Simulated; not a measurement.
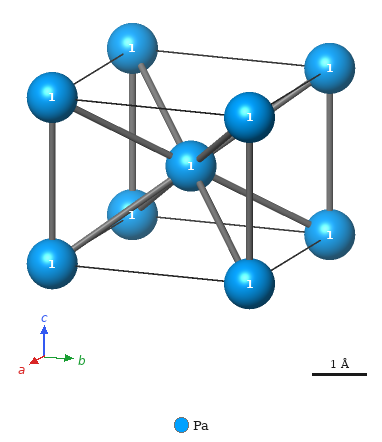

*The structure (ball-and-stick view of the cell 2 times as large as that of the calculation, set on its symmetry axes, seen slightly off an axis; atoms are numbered from 1 in the order of the input).*

Near neighbours in the crystal (not all of them lie inside the picture): Pa has 10 Pa at 3.23 to 3.26 Å.

# Pa: field-gradient calculation

The run: field-gradient calculation of Pa (I4/mmm, 1 atom in the cell). Method and program: DFT, LDA, all-electron PAW with datasets made for the crystal, scalar-relativistic, no spin polarisation.

The structure derives from a Materials Project entry. Its volume is 1.06 times that of the source entry. It belongs to a series of runs on one base structure; here: volume scaled by 1.06, crystal datasets. Figures and captions count atoms from 1; the log counts them from 0 in places.

## Input file
```yaml
crystal:
  lattice:
    - [-2.0033285843, 2.0033285843, 1.6151190388]
    - [2.0033285843, -2.0033285843, 1.6151190388]
    - [2.0033285843, 2.0033285843, -1.6151190388]
  atoms:
    - { symbol: Pa, position: [0.0, 0.0, 0.0] }
kpoints:
  mp_grid: { grid: [13, 13, 13] }
scf:
  occupations: { method: fermi_dirac, width: 0.05 }
hamiltonian:
  xc: lda
  pseudopotentials: { kind: all_electron, datasets: crystal }
output:
  forces: true
  stress: true
  eigenvalues: true
  efg: { contact_densities: true }
```

Machine: 1 thread of an Arm (aarch64) CPU, shared host.

## The program's output
```
hamiltonian.pseudopotentials.datasets: crystal makes datasets for this crystal and solves the spheres of its atoms anew in each pass: cutoff 300.0 eV, the density's 1200.0 eV; recipe 9ed24bf89ba3.33, for an error of 0.50 meV an atom under PBE, 0.5 meV for the cell; an energy difference from a run of another recipe may be off by several times the error for the cell, under r2SCAN by more, where some 0.1 meV an atom stays at smaller errors; Pa in spheres of 1.376 Å, 13 of its electrons in bands
band count auto-derived: 18 (N_el = 13.0; filled up to band 7; 11 by the electrons, moments and atoms)
Pa: output.efg is read without spin–orbit coupling, which moves field gradients at and beside such atoms by some per cent and up to a factor of two; PAW files take it under magnetization.noncollinear and magnetization.spin_orbit
Engine: dft, aarch64-unknown-linux-gnu
Pseudopotentials: kind: all_electron
Pseudopotential: Pa, paw, valence charge 13, recommended cutoff 300 eV (normal), crystal/all_electron/lda/scalar/gaussian/Pa, Koelling and Harmon's equation, gaussian nucleus
Functional definition: SPW92
  exchange = slater_x
  correlation = pw_c
Crystal: 1 atoms, lattice volume = 25.928 Å³
Basis set: ecut = 300 eV, 309 PW (Γ)
Bands: 18, of which v1, the nominal top of the filled ones, is band 7 counted from 1 (6 counted from 0)
Symmetry: 16 space group operations
Space group: I4/mmm (ITA 139), of the structure as read, at distance tolerance 3.0e-5 Å
k-points: 196 of 2197
Non-local potential: Pa, projectors of the file, l = 0: 2, l = 1: 2, l = 2: 1, l = 3: 2
PAW form: soft (Blöchl's): semilocal exchange-correlation on the pseudo side does not see the compensation charge
PAW one-centre angular grid: Pa, 590 points (default); XC on its mesh's 1799 points in the sphere
Initial density: superposition of atomic densities (neutral atoms: chi_scale 0, normalization atom)
Initial wavefunctions: pseudopotential atomic-orbital guess
Functional: x = slater, c = lda
iter 1 solved again at ethr=6.44e-2 eV; its pass at ethr=1.00e-1 eV (dr2=8.37e0 eV) is discarded
SCF iter   1: F=—  HF=-739532.203711 eV  |F-HF|=—  |Δ(HF+E_count)|=         —  Δρ=1.68e-1  dr2=8.36e0  ethr=6.44e-2  ⟨swp⟩=2.0  Hψ=17917  notcnv=0
preconditioner: auto → none  [metal: Δε(μ)=0.016 eV  Ē_g=15.743 eV  σ=0.050 eV  W_gap=0.08  n_scr=4 (ndim 8)  ℏωp=24.2 eV  f_vac=0.000  D(μ)=1.26/eV (n_scr^D=12)  sad-step TF]
SCF iter   2: F=—  HF=-739530.464427 eV  |F-HF|=—  |Δ(HF+E_count)|=    1.74e0  Δρ=8.49e-2  dr2=2.28e0  ethr=6.43e-2  ⟨swp⟩=2.0  Hψ=7056  notcnv=0
SCF iter   3: F=—  HF=-739530.142596 eV  |F-HF|=—  |Δ(HF+E_count)|=   3.22e-1  Δρ=9.90e-2  dr2=2.64e0  ethr=1.76e-2  ⟨swp⟩=3.1  Hψ=10502  notcnv=0
iter 4 solved again at ethr=2.08e-5 eV; its pass at ethr=1.76e-2 eV (dr2=2.70e-3 eV) is discarded
SCF iter   4: F=—  HF=-739529.746436 eV  |F-HF|=—  |Δ(HF+E_count)|=   3.96e-1  Δρ=3.48e-3  dr2=2.91e-3  ethr=2.08e-5  ⟨swp⟩=3.3  Hψ=17430  notcnv=0  defer=5
SCF iter   5: F=—  HF=-739529.745984 eV  |F-HF|=—  |Δ(HF+E_count)|=   4.53e-4  Δρ=1.69e-3  dr2=6.84e-4  ethr=2.08e-5  ⟨swp⟩=2.1  Hψ=4997  notcnv=0  defer=4
SCF iter   6: F=—  HF=-739529.747573 eV  |F-HF|=—  |Δ(HF+E_count)|=   1.59e-3  Δρ=1.42e-3  dr2=4.33e-4  ethr=5.27e-6  ⟨swp⟩=3.0  Hψ=5669  notcnv=0  defer=2
SCF iter   7: F=—  HF=-739529.747519 eV  |F-HF|=—  |Δ(HF+E_count)|=   5.40e-5  Δρ=3.18e-4  dr2=1.95e-5  ethr=3.33e-6  ⟨swp⟩=2.0  Hψ=4968  notcnv=0  defer=1
SCF iter   8: F=—  HF=-739529.747531 eV  |F-HF|=—  |Δ(HF+E_count)|=   1.19e-5  Δρ=1.43e-4  dr2=4.84e-6  ethr=1.50e-7  ⟨swp⟩=3.0  Hψ=7294  notcnv=0
SCF iter   9: F=—  HF=-739529.747531 eV  |F-HF|=—  |Δ(HF+E_count)|=   4.12e-7  Δρ=1.97e-5  dr2=8.27e-8  ethr=3.73e-8  ⟨swp⟩=2.9  Hψ=5307  notcnv=0
SCF iter  10: F=-739529.747531 eV  HF=-739529.747531 eV  |F-HF|=3.03e-9  |Δ(HF+E_count)|=   9.20e-9  Δρ=5.69e-6  dr2=5.55e-9  ethr=6.36e-10  ⟨swp⟩=3.9  Hψ=6413  notcnv=0
SCF 1 converged in 10 iterations: F = -739529.747531 eV  dr2 = 5.55e-9
  Residual-converged pass: ⟨swp⟩=4.1  Hψ=6825  notcnv=0  max |occ|·‖R‖ = 3.7e-6 eV (tolerance 3.7e-6 eV)  dr2=6.01e-9  dr2_onsite=2.80e-9  max |Δocc| = 3.4e-9
  greatest PAW one-centre occupation: 0.973 electrons in one spin orbital (limit 2), on the Pa atom at site 0 (counted from 0), in its partial waves of l = 0
```

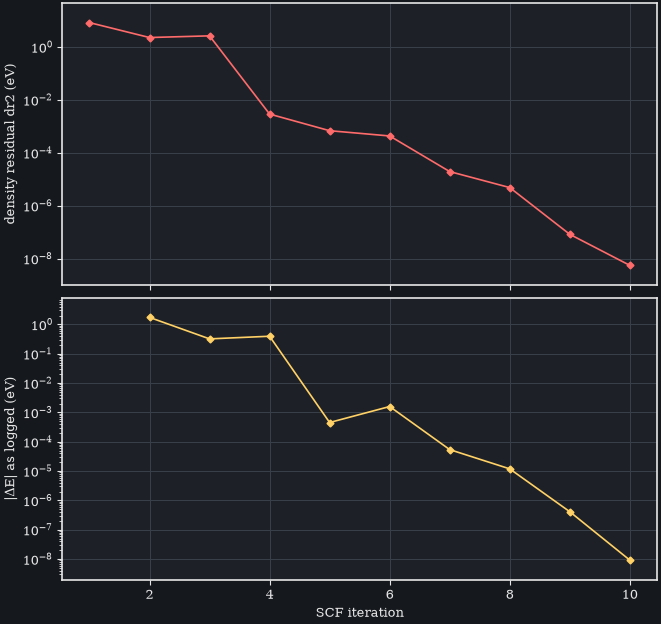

*Convergence of the self-consistent field: density residual dr2 and size of the energy change against the SCF iteration.*

The residual falls almost steadily, with no more than small rises.

```
SCF converged after 10 iterations
Free energy (F): -739529.747531 eV
Harris-Foulkes:  -739529.747531 eV  (|F-HF|=3.03e-9)
Internal energy: -739529.725450 eV  (E = F + TS)
E sigma→0 (E₀):  -739529.736490 eV
Entropy (-TS):   -0.022081 eV (-22.081 meV/atom)
Past the cutoff: the bands carry plane waves up to 1.75 times it, of which those up to 1.5 times it add -0.001237 eV an atom, each by itself; the spheres take 0.000244 eV an atom off the energy for waves past 1.75 times it
By the cutoff:   a pressure is off by up to 0.006 GPa (1.2 times the spheres' own share and the shells' term, over an atom's volume, and 0.004 GPa: a bound that held against runs at twice the plane waves)
Past the cutoffs: a stress includes 0.0003 GPa for waves and charges beyond them, in addition to the slope of what the spheres take
In the spheres:  the bands' charges fall short by 9.8e-7 e at most (sound up to 1e-3)
Fermi energy:    25.522552 eV
--- Per-component energies (eV) ---
  E_band       = 133.043576
  E_kinetic    = 323.135116
  E_local      = -200.160186  (includes V_loc(G=0)·N_el)
  E_nonlocal   = 10.363097
  E_hartree    = 101.421451
  E_xc         = -194.416586
  E_vxc        = -240.869971  (∫ρ·V_xc dr)
  E_paw        = -740514.623513  (= ΣΔE_a)
  E_vpaw       = -2091.873971  (= ΣTr[D̂ρ^β])
  E_ewald      = -1185.050289
  E_smearing   = -0.022081  (= −TS)
  E_closure    = 2129.605460  (closes the sum)
  Σ components = -739529.747531   (vs F -739529.747531, Δ=0.00e0)
  The terms above E_closure are by the made datasets' own strengths, without shells solved beside the bands.
--- Forces (eV/Å), atoms counted from 1 ---
  atom   1  Pa     0.00000000    -0.00000000    -0.00000000
  max |Σ_I F_I| component: 1.00e-32 eV/Å
--- Stress (GPa, compression-positive) ---
      -10.718366       0.000000       0.000000
        0.000000     -10.718366       0.000000
        0.000000      -0.000000     -10.339492
  P = ⅓ Tr σ = -10.5921 GPa (-105.921 kbar)
--- PAW observables at the nuclei: V_zz in 10²¹ V/m², potentials from the cell's mean, atoms counted from 1 ---
  atom   1  Pa V_zz =   +19.801464   η = 0.0000   by run symmetry: allowed
            electrostatic potential = -20814.144796 V   contact ρ = 33572760.350130 e/Å³
--- Band table (eV; the first three rows and the last of 196) ---
  k-point 0: bands = ["-16.4812", "8.7587", "8.7587", "9.2807", "20.8750", "25.2458", "25.2458", "25.2881", "26.1927", "27.2284", "27.2284", "28.0060", "28.1800", "28.1978", "28.8702", "28.8702"]
  k-point 1: bands = ["-16.4623", "8.5057", "8.7720", "9.2377", "21.1877", "25.0116", "25.2375", "25.6042", "26.2155", "27.2233", "27.2247", "27.7709", "28.0460", "28.1856", "28.7978", "29.5365"]
  k-point 2: bands = ["-16.4095", "7.8640", "8.8089", "9.1203", "21.8983", "24.9427", "25.2150", "25.9576", "26.2840", "27.2273", "27.3189", "27.3243", "28.1217", "28.1838", "28.5974", "30.7041"]
  k-point 195: bands = ["-15.8476", "6.2184", "6.2388", "7.8494", "21.8773", "22.5184", "26.0699", "26.5429", "26.5576", "26.8726", "27.5932", "27.6290", "27.7567", "34.9541", "35.1188", "35.1425"]
```

## Results in brief

| quantity | value |
| --- | --- |
| outcome | converged |
| space group (tolerance 0.01 Å) | I4/mmm (139) |
| electrons in bands | 13 |
| free energy | −739529.7475 eV |
| Fermi energy | 25.523 eV |
| pressure | −10.59 GPa |
| field gradient V_zz (10²¹ V/m²) | Pa 19.80 |
| largest force (length of the vector) | under 0.001 eV/Å |
| wall time | 18 s |
| peak memory | 0.5 GiB |

## Remarks

The program warns: the field gradients leave out spin–orbit coupling. Spin–orbit coupling is left out, which matters for Pa. The cell is under a tension of 10.6 GPa at this level, so it is not at its volume of zero pressure.
